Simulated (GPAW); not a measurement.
# Electron bands of PbO

PbO (space group P4/nmm, No. 129), a = 3.960 Å and c = 5.070 Å. The plot shows bands computed with PBE in GPAW (a plane-wave cutoff of 600 eV). Dots are the computed points. Zero is the top of the valence band.

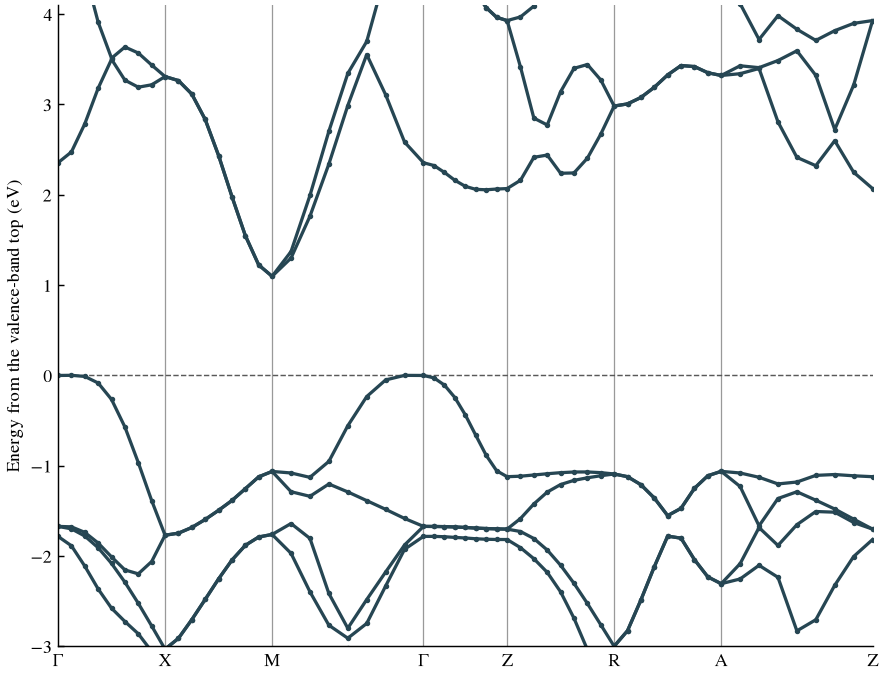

On the lines shown, the highest filled state is between Γ and X (about 13 % of the way from Γ), the lowest empty one at M. The gap between them is 1.10 eV and indirect; the smallest vertical gap is 2.16 eV, at M. Another maximum, between Γ and M (about 12 % of the way from Γ), lies only 1 meV lower. PBE as a rule gives too small a gap, so the measured one is probably larger. The run leaves out spin–orbit coupling, which for Pb splits and shifts bands noticeably.

Wall times in the study that this comes from, which may hold more runs than are used here (GPAW, PBE, PbO, 4 atoms, cutoff 600 eV), all on 8 MPI ranks of AMD EPYC 7B13 (Zen 3), shared host:

| run | k-mesh | wall time |
| --- | --- | --- |
| SCF | 6×6×6 | 11 s |
| bands | – | 11 s |

Each time is that of one step. Some steps read the files of earlier runs, which need not all be listed here.
